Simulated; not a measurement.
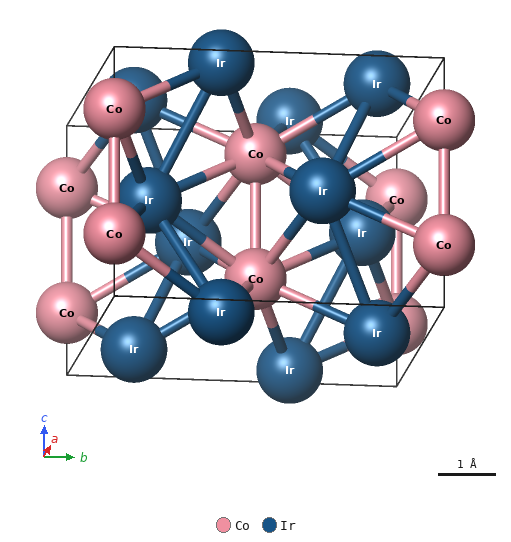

The structure as given in the input (ball-and-stick view of the cell 2 times as large as that of the calculation, set on its symmetry axes, seen at an oblique angle). An atom can appear more than once, as a periodic image.

# CoIr₂: geometry relaxation

The run: geometry relaxation of CoIr₂ (I4/mcm, 6 atoms in the cell). Method and program: DFT PBEsol, scalar-relativistic, plane waves, PAW, no spin polarisation.

The structure was made by swapping elements on the sites of another compound; it need not be a known phase. It belongs to a series of runs on one base structure; here: Sn -> Ir on all its sites, cell and atoms relaxed.

Log
```
Engine: dft, x86_64-unknown-linux-gnu
Pseudopotentials: kind: paw
Pseudopotential: Co, paw, valence charge 17, recommended cutoff 420 eV (normal), Co.paw
Pseudopotential: Ir, paw, valence charge 17, recommended cutoff 420 eV (normal), Ir.paw
Functional definition: PBEsol
  exchange = pbesol_x
  correlation = pbesol_c
Crystal: 6 atoms, lattice volume = 77.800 Å³
Basis set: ecut = 420 eV, 1511 PW (Γ), exchange–correlation on 64×64×64 points (8 copies of the dense FFT grid, shifted against one another)
Bands: 62, of which v1, the nominal top of the filled ones, is band 51 counted from 1 (50 counted from 0)
Symmetry: 16 space group operations
Space group: I4/mcm (ITA 140), of the structure as read, at distance tolerance 4.3e-5 Å
k-points: 102 of 1000
Non-local potential: Co, projectors of the file, l = 0: 3, l = 1: 2, l = 2: 3, l = 3: 1
Non-local potential: Ir, projectors of the file, l = 0: 3, l = 1: 2, l = 2: 2, l = 3: 1
PAW form: soft (Blöchl's): semilocal exchange-correlation on the pseudo side does not see the compensation charge
PAW frozen core: Co, regenerated for the run's functional, and the local potential with it (the file was generated under x = pbe(κ = 0.804, μ = 0.2195149727645171), c = pbe(β = 0.06672455060314922))
PAW frozen core: Ir, regenerated for the run's functional, and the local potential with it (the file was generated under x = pbe(κ = 0.804, μ = 0.2195149727645171), c = pbe(β = 0.06672455060314922))
PAW one-centre angular grid: Co, 590 points (default); XC on 64 Gauss nodes
PAW one-centre angular grid: Ir, 590 points (default); XC on 64 Gauss nodes
Initial density: superposition of atomic densities (neutral atoms: chi_scale 0, normalization atom), corrected by the library's trained network
Initial wavefunctions: pseudopotential atomic-orbital guess
Functional: x = pbesol(κ = 0.804, μ = 0.12345679012345678), c = pbesol(β = 0.046)
SCF iter   1: F=—  HF=-57380.174991 eV  |F-HF|=—  |Δ(HF+E_count)|=         —  Δρ=1.36e-2  dr2=1.97e-1  ethr=1.77e-3  ⟨swp⟩=5.7  Hψ=20859  notcnv=0  defer=36
preconditioner: auto → Kerker (q_TF=auto, 2.854 Å⁻¹)  [metal: Δε(μ)=0.005 eV  Ē_g=6.662 eV  σ=0.100 eV  W_gap=0.03  n_scr=34 (ndim 8)  ℏωp=30.9 eV  f_vac=0.000  D(μ)=11.06/eV (n_scr^D=166)]
SCF iter   2: F=—  HF=-57380.165902 eV  |F-HF|=—  |Δ(HF+E_count)|=   9.09e-3  Δρ=7.43e-3  dr2=6.12e-2  ethr=1.93e-4  ⟨swp⟩=1.0  Hψ=7344  notcnv=0  defer=40
SCF iter   3: F=—  HF=-57380.162134 eV  |F-HF|=—  |Δ(HF+E_count)|=   3.77e-3  Δρ=7.25e-4  dr2=2.79e-4  ethr=6.00e-5  ⟨swp⟩=1.0  Hψ=6056  notcnv=0  defer=40
SCF iter   4: F=—  HF=-57380.162167 eV  |F-HF|=—  |Δ(HF+E_count)|=   3.36e-5  Δρ=3.71e-4  dr2=9.32e-5  ethr=2.74e-7  ⟨swp⟩=2.0  Hψ=11079  notcnv=0  defer=40
SCF iter   5: F=—  HF=-57380.162132 eV  |F-HF|=—  |Δ(HF+E_count)|=   3.57e-5  Δρ=6.91e-5  dr2=4.30e-6  ethr=9.13e-8  ⟨swp⟩=1.0  Hψ=6049  notcnv=0  defer=40
SCF iter   6: F=—  HF=-57380.162131 eV  |F-HF|=—  |Δ(HF+E_count)|=   6.84e-7  Δρ=1.60e-5  dr2=2.50e-7  ethr=4.22e-9  ⟨swp⟩=2.0  Hψ=8285  notcnv=0  defer=40
SCF iter   7: F=-57380.162131 eV  HF=-57380.162131 eV  |F-HF|=4.19e-9  |Δ(HF+E_count)|=   4.00e-8  Δρ=4.57e-6  dr2=7.94e-9  ethr=9.80e-11  ⟨swp⟩=8.1  Hψ=23313  notcnv=0
SCF 1 converged in 7 iterations: F = -57380.162131 eV  dr2 = 7.94e-9
  greatest PAW one-centre occupation: 1.000 electrons in one spin orbital (limit 2), on the Co atom at site 1 (counted from 0), in its partial waves of l = 1
relax step   1: F+E_penalty+E_count = -57380.16213101 eV  Δ(F+E_penalty+E_count) = +0.000e0 eV  max|allowed force component| = 4.667e-4 eV/Å  Δτ_max = 0.0000 Å  P = -0.003 GPa  Ω = 77.800 Å³  (7 SCF iters, dr2 threshold 1.00e-7 eV, accepted)
Initial density: handed on by an earlier stage of this run
Initial wavefunctions: pseudopotential atomic-orbital guess (no wavefunctions were taken with the density)
iter 1 solved again at ethr=1.25e-7 eV; its pass at ethr=3.10e-3 eV (dr2=1.27e-4 eV) is discarded
SCF iter   1: F=—  HF=-57380.162146 eV  |F-HF|=—  |Δ(HF+E_count)|=         —  Δρ=4.73e-6  dr2=7.44e-9  ethr=1.25e-7  ⟨swp⟩=3.2  Hψ=36322  notcnv=0
eigensolver tolerance schedule: the retry pair's looser diagonalisation over-reported the residual by 17115.43 of it (diagonalisation noise at 2.21 of the residual, at the tolerance the schedule requests for it); recorded, not acted on — ethr = c·dr2/N_el stays at c = 1.0e-1
preconditioner: auto → Kerker (q_TF=auto, 2.854 Å⁻¹)  [metal: Δε(μ)=0.001 eV  Ē_g=6.661 eV  σ=0.100 eV  W_gap=0.01  n_scr=34 (ndim 8)  ℏωp=30.9 eV  f_vac=0.000  D(μ)=11.49/eV (n_scr^D=174)]
SCF iter   2: F=—  HF=-57380.162131 eV  |F-HF|=—  |Δ(HF+E_count)|=   1.49e-5  Δρ=4.19e-6  dr2=9.79e-9  ethr=7.29e-12  ⟨swp⟩=3.1  Hψ=15370  notcnv=0
SCF iter   3: F=—  HF=-57380.162131 eV  |F-HF|=—  |Δ(HF+E_count)|=  5.02e-10  Δρ=2.21e-6  dr2=3.00e-9  ethr=7.29e-12  ⟨swp⟩=1.0  Hψ=6324  notcnv=0
iter 4 did not close the SCF: its close was put off for the readings that it lacked (scf_convergence_deferred on its scf_iter line)
SCF iter   4: F=-57380.162131 eV  HF=-57380.162131 eV  |F-HF|=4.37e-11  |Δ(HF+E_count)|=  3.13e-10  Δρ=2.22e-7  dr2=5.85e-11  ethr=2.94e-12  ⟨swp⟩=1.0  Hψ=6327  notcnv=0
iter 5 did not close the SCF: its close was put off for the readings that it lacked (scf_convergence_deferred on its scf_iter line)
SCF iter   5: F=-57380.162131 eV  HF=-57380.162131 eV  |F-HF|=4.37e-11  |Δ(HF+E_count)|=  2.91e-11  Δρ=1.90e-7  dr2=3.99e-11  ethr=1.00e-12  ⟨swp⟩=1.0  Hψ=6324  notcnv=0
iter 6 did not close the SCF: its close was put off for the readings that it lacked (scf_convergence_deferred on its scf_iter line)
SCF iter   6: F=-57380.162131 eV  HF=-57380.162131 eV  |F-HF|=0.00e0  |Δ(HF+E_count)|=  1.46e-11  Δρ=1.25e-7  dr2=2.82e-12  ethr=1.00e-12  ⟨swp⟩=1.0  Hψ=6324  notcnv=0
iter 7 did not close the SCF: its close was put off for the readings that it lacked (scf_convergence_deferred on its scf_iter line)
SCF iter   7: F=-57380.162131 eV  HF=-57380.162131 eV  |F-HF|=0.00e0  |Δ(HF+E_count)|=  2.91e-11  Δρ=4.70e-8  dr2=1.17e-12  ethr=1.00e-12  ⟨swp⟩=1.0  Hψ=6324  notcnv=0
SCF iter   8: F=-57380.162131 eV  HF=-57380.162131 eV  |F-HF|=5.82e-11  |Δ(HF+E_count)|=  4.37e-11  Δρ=8.42e-9  dr2=2.69e-14  ethr=1.00e-12  ⟨swp⟩=1.0  Hψ=13056  notcnv=0
SCF 2 converged in 8 iterations: F = -57380.162131 eV  dr2 = 2.69e-14
relax step   2: F+E_penalty+E_count = -57380.16213101 eV  Δ(F+E_penalty+E_count) = -2.939e-9 eV  max|allowed force component| = 4.816e-4 eV/Å  Δτ_max = 0.0000 Å  P = -0.003 GPa  Ω = 77.800 Å³  stress off target by 8.71e-2 GPa  SCF on the basis re-selected at this cell (its energy is not comparable with the rows above)  (8 SCF iters)
```

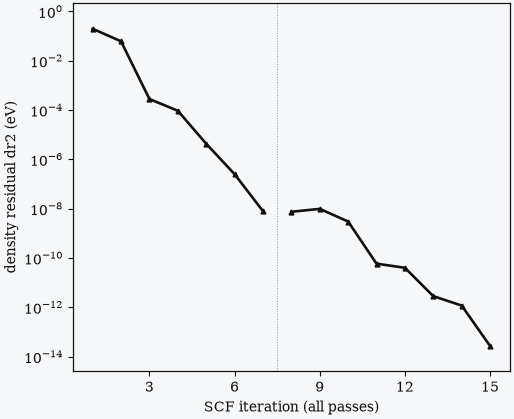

Convergence of the self-consistent field: density residual dr2 against the SCF iteration. The dotted lines part the SCF passes of the relaxation: geometry steps, rejected trials and re-solves on a re-selected basis. The passes take 7 and 8 iterations.

```
basis re-selected at this cell: Δ(F+E_penalty+E_count) = -2.939e-9 eV, ΔP = +0.000 GPa vs the last step (what re-selecting the basis moved, of the pressure what is left beyond the Pulay correction that the steps carried, after the strain that the cell walked since its last selection, with what the two solves' SCF thresholds leave and, on support functions, any second-order correction that the steps lacked; it is no measure of the basis error at this ecutwfc). This SCF's stress stands 8.71e-2 GPa from its target on what of the cell is left free (relax.cell.stress_tol is 1.00e-1 GPa) and its largest allowed force component is 4.82e-4 eV/Å (relax.f_tol is 1.00e-2 eV/Å): within both
SCF converged after 8 iterations
Free energy (F): -57380.162131 eV
Harris-Foulkes:  -57380.162131 eV  (|F-HF|=5.82e-11)
Internal energy: -57380.104670 eV  (E = F + TS)
E sigma→0 (E₀):  -57380.133401 eV
Entropy (-TS):   -0.057461 eV (-9.577 meV/atom)
Fermi energy:    23.845829 eV
--- Per-component energies (eV) ---
  E_band       = -774.152763
  E_kinetic    = 3406.217817
  E_local      = -10427.285220  (includes V_loc(G=0)·N_el)
  E_nonlocal   = 1218.146203
  E_hartree    = 4276.917724
  E_xc         = -1382.544698
  E_vxc        = -1609.251234  (∫ρ·V_xc dr)
  E_paw        = -39321.624474  (= ΣΔE_a)
  E_vpaw       = -1915.816160  (= ΣTr[D̂ρ^β])
  E_aug_tail   = 0.000390  (compensation charges beyond the density's cutoff)
  E_ewald      = -15151.370390
  E_core_change = 1.437978  (= ΣΔE_core)
  E_smearing   = -0.057461  (= −TS)
  E_closure    = -0.000000  (closes the sum)
  Σ components = -57380.162131   (vs F -57380.162131, Δ=0.00e0)
--- Forces (eV/Å), atoms counted from 1 ---
  atom   1  Co     0.00000000     0.00000000    -0.00000000
  atom   2  Co     0.00000000     0.00000000     0.00000000
  atom   3  Ir    -0.00048157    -0.00048157     0.00000000
  atom   4  Ir     0.00048157    -0.00048157    -0.00000000
  atom   5  Ir     0.00048157     0.00048157    -0.00000000
  atom   6  Ir    -0.00048157     0.00048157     0.00000000
  max |Σ_I F_I| component: 4.16e-17 eV/Å
--- Stress (GPa, compression-positive) ---
       -0.048155      -0.000000       0.000000
       -0.000000      -0.048155       0.000000
        0.000000      -0.000000       0.087146
  P = ⅓ Tr σ = -0.0031 GPa (-0.031 kbar)
--- Band table (eV; the first three rows and the last of 102) ---
  k-point 0: bands = ["-71.1254", "-71.0620", "-68.8951", "-68.8733", "-68.8428", "-68.8428", "-34.8177", "-34.5527", "-34.5527", "-34.4981", "-34.4981", "-34.3526", "-25.9874", "-25.9638", "-25.7653", "-25.7653", "-25.7542", "-25.7542", "-25.7007", "-25.6984", "-25.6676", "-25.4844", "-25.4844", "-25.4664", "13.2331", "17.1900", "17.6090", "17.7603", "17.7603", "18.3764", "18.6385", "19.4590", "19.4590", "19.9392", "20.0767", "20.0767", "20.4561", "20.5889", "20.5889", "20.5913", "20.8687", "20.8757", "20.8757", "21.3571", "21.9339", "21.9569", "22.1738", "22.2181", "23.5230", "23.5230", "24.0077", "24.1668", "24.1668", "24.6369", "24.7635", "27.8955", "28.0485", "28.0485", "28.6647", "29.7018", "30.9675", "31.2058"]
  k-point 1: bands = ["-71.1254", "-71.0620", "-68.8944", "-68.8731", "-68.8437", "-68.8428", "-34.8175", "-34.5528", "-34.5522", "-34.4981", "-34.4979", "-34.3526", "-25.9876", "-25.9580", "-25.7741", "-25.7644", "-25.7629", "-25.7547", "-25.7003", "-25.6780", "-25.6666", "-25.4937", "-25.4846", "-25.4691", "13.3517", "17.2499", "17.3140", "17.8373", "18.0257", "18.3394", "18.4208", "19.1991", "19.4424", "19.9665", "20.0211", "20.1714", "20.3258", "20.5025", "20.5257", "20.5931", "20.7244", "21.1666", "21.2089", "21.4669", "21.8741", "21.9336", "22.2239", "22.3151", "23.4438", "23.4694", "24.1180", "24.1210", "24.2240", "24.6392", "24.7589", "27.1353", "27.6056", "28.2268", "28.8969", "30.0490", "30.8064", "31.2709"]
  k-point 2: bands = ["-71.1252", "-71.0620", "-68.8928", "-68.8722", "-68.8465", "-68.8428", "-34.8170", "-34.5531", "-34.5510", "-34.4982", "-34.4973", "-34.3525", "-25.9889", "-25.9400", "-25.8036", "-25.7613", "-25.7577", "-25.7559", "-25.7061", "-25.6637", "-25.6401", "-25.5189", "-25.4851", "-25.4770", "13.6987", "17.0318", "17.4237", "17.8566", "18.0233", "18.2631", "18.3321", "18.8174", "19.1395", "19.8733", "19.9852", "20.0632", "20.3791", "20.3921", "20.4171", "20.4680", "20.9591", "21.5526", "21.5685", "21.6348", "21.9101", "21.9734", "22.2243", "22.6070", "23.3289", "23.3593", "23.9871", "24.3233", "24.3243", "24.6374", "24.7332", "25.9663", "27.3397", "28.3119", "28.8490", "29.9727", "30.4908", "31.4354"]
  k-point 101: bands = ["-71.1245", "-71.0621", "-68.8745", "-68.8619", "-68.8595", "-68.8595", "-34.8138", "-34.5489", "-34.5489", "-34.4961", "-34.4961", "-34.3523", "-25.9647", "-25.9273", "-25.8066", "-25.8028", "-25.7264", "-25.7264", "-25.6698", "-25.6409", "-25.5889", "-25.5889", "-25.5425", "-25.5425", "16.8401", "16.8841", "16.8841", "17.3014", "17.6600", "17.8657", "18.9315", "19.0115", "19.0115", "19.0343", "19.2314", "19.2317", "19.2317", "19.3512", "20.2350", "20.7534", "21.2733", "21.7424", "21.7424", "22.0847", "23.1160", "23.1160", "23.1344", "23.1344", "23.4603", "23.5963", "24.2350", "24.2350", "24.2561", "24.2666", "24.6224", "24.6224", "24.7130", "24.8681", "26.0315", "28.3933", "34.5568", "35.0491"]
--- Relaxed structure (1 steps of the walk, 1 accepted, 1 SCFs on fresh bases) ---
  F+E_penalty+E_count = -57380.16213101 eV   max|allowed force component| = 4.816e-4 eV/Å   (the final SCF, on the basis selected at the relaxed cell)
  cell:  # Å, volume = 77.8004 Å³
    - [-2.9325907, 2.9325907, 2.2616156985]
    - [2.9325907, -2.9325907, 2.2616156985]
    - [2.9325907, 2.9325907, -2.2616156985]
  atoms:
    - { symbol: Co, position: [0.25, 0.25, 0.0] }
    - { symbol: Co, position: [0.75, 0.75, 0.0] }
    - { symbol: Ir, position: [0.653691672375, 0.153691672375, 0.80738334475] }
    - { symbol: Ir, position: [0.15369167237499995, 0.346308327625, 0.5] }
    - { symbol: Ir, position: [0.34630832762499997, 0.8463083276249999, 0.1926166552499999] }
    - { symbol: Ir, position: [0.8463083276249999, 0.6536916723749999, 0.4999999999999999] }
```

Trajectory as extended XYZ (Å, eV, eV/Å), 2 frames, from step=1 to step=2
```
6
Lattice="-2.9326 2.9326 2.2616 2.9326 -2.9326 2.2616 2.9326 2.9326 -2.2616" Properties=species:S:1:pos:R:3:forces:R:3 step=1 energy=-57380.16213 pressure_GPa=-0.00
Co    0.0000    0.0000    1.1308    0.0000   0.0000   0.0000
Co    0.0000    0.0000    3.3924    0.0000   0.0000   0.0000
Ir    0.9014    3.8340    0.0000   -0.0005  -0.0005   0.0000
Ir    2.0312    0.9014    0.0000    0.0005  -0.0005   0.0000
Ir    2.0312   -0.9014    2.2616    0.0005   0.0005   0.0000
Ir    0.9014    2.0312    2.2616   -0.0005   0.0005   0.0000
6
Lattice="-2.9326 2.9326 2.2616 2.9326 -2.9326 2.2616 2.9326 2.9326 -2.2616" Properties=species:S:1:pos:R:3:forces:R:3 step=2 energy=-57380.16213 pressure_GPa=-0.00
Co    0.0000    0.0000    1.1308    0.0000   0.0000   0.0000
Co    0.0000    0.0000    3.3924    0.0000   0.0000   0.0000
Ir    0.9014    3.8340    0.0000   -0.0005  -0.0005   0.0000
Ir    2.0312    0.9014    0.0000    0.0005  -0.0005   0.0000
Ir    2.0312   -0.9014    2.2616    0.0005   0.0005   0.0000
Ir    0.9014    2.0312    2.2616   -0.0005   0.0005   0.0000
```

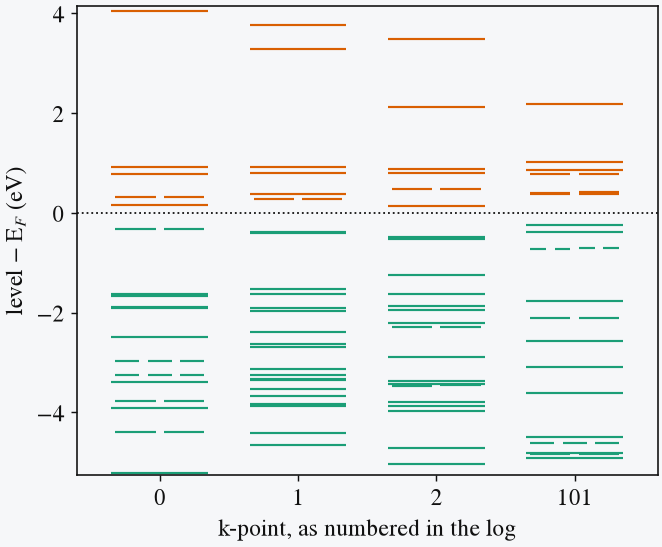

Kohn–Sham levels near the Fermi level (dotted) at the few k-points that the log prints; levels within 0.02 eV of each other stand side by side. The system is metallic on the full mesh.

This output came from the following input.

Input file
```yaml
crystal:
  lattice:
    - [-2.9325907, 2.9325907, 2.2616156985]
    - [2.9325907, -2.9325907, 2.2616156985]
    - [2.9325907, 2.9325907, -2.2616156985]
  atoms:
    - { symbol: Co, position: [0.25, 0.25, 0.0] }
    - { symbol: Co, position: [0.75, 0.75, 0.0] }
    - { symbol: Ir, position: [0.6536916724, 0.1536916724, 0.8073833447] }
    - { symbol: Ir, position: [0.1536916724, 0.3463083276, 0.5] }
    - { symbol: Ir, position: [0.3463083276, 0.8463083276, 0.1926166553] }
    - { symbol: Ir, position: [0.8463083276, 0.6536916724, 0.5] }
basis:
  ecutwfc: 420
kpoints:
  mp_grid: { grid: [10, 10, 10] }
hamiltonian:
  xc: pbesol
scf:
  occupations: { method: gaussian, width: 0.1 }
output:
  forces: true
  stress: true
  eigenvalues: true
relax:
  adjacent_minimum: "off"
  f_tol: 0.01
  max_steps: 60
  cell: { stress_tol: 0.1 }
```

Launch command:
```bash
dft run input.yaml --threads 1 --pin off --max-ram 2560MiB --backend cpu --events-out ev --progress --plain --runs-dir out
```

Summary

| quantity | value |
| --- | --- |
| outcome | converged |
| space group (tolerance 0.01 Å) | I4/mcm (140) |
| electrons treated | 102 |
| free energy | −57380.1621 eV |
| Fermi energy | 23.846 eV |
| gap on the k-point mesh | none (metallic) |
| pressure | 0.00 GPa |
| final volume | 77.80 Å³ |
| largest force (length of the vector) at the end | 0.001 eV/Å |
| final cell | a = 4.724 Å, b = 4.724 Å, c = 4.724 Å, α = 103.25°, β = 103.25°, γ = 122.79° |
| hardware | 1 thread of Intel Xeon (Granite Rapids), 192 GiB of memory available, shared host |
| wall time | 28 s |
| peak memory | 0.67 GiB |

Remarks

The run has no spin polarisation, so a magnetic state may lie lower. Spin–orbit coupling is left out, which matters for Ir.
